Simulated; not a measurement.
# LiVP₂O₇: contact shifts fall as the crystal warms

LiVP₂O₇ (space group P2₁, No. 4). Each V ion has spin 1; the little of its spin density that sits at the other nuclei shifts their NMR lines. That density was computed with PBEsol (U = 3.25 eV on V), relaxed atoms and all moments parallel, and scaled down to the polarisation that a field gives above the ordering temperature, as S(S + 1)/(T − θ), with θ set to zero, which leaves the size of the shifts rough.

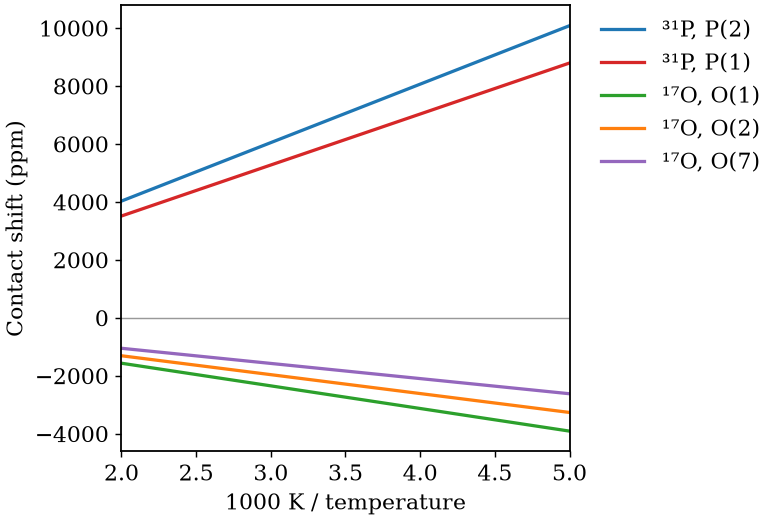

Of the nuclei drawn, P(2) shifts most, from 9170 ppm at 220 K to 4200 ppm at 480 K. Nearest V atoms: three at 3.29 Å from P(2); one at 3.19 Å from P(1). Against 1/T the curves are straight lines through the origin, as θ = 0 makes them obey Curie's law; couplings between the moments would shift them. Li is not drawn. Where the shift is negative, as on O(1), O(2) and O(7), the spin density at the nucleus points against the moments. Ordinary chemical shifts hardly change with temperature, so such a plot tells the two apart. Orbital shifts and those from an anisotropic g aren't included. The moment is taken as spin alone, though V in this state can carry an orbital part. Whether LiVP₂O₇ takes this structure at room conditions isn't tested here.

The run (SCF and fields at the nuclei, PBEsol+U, spin-polarised, LiVP2O7, 22 atoms, k-mesh 5×3×4, cutoff 420 eV) took 27 s on 8 threads of Intel Xeon Platinum 8375C at 2.90GHz (Ice Lake), shared host.
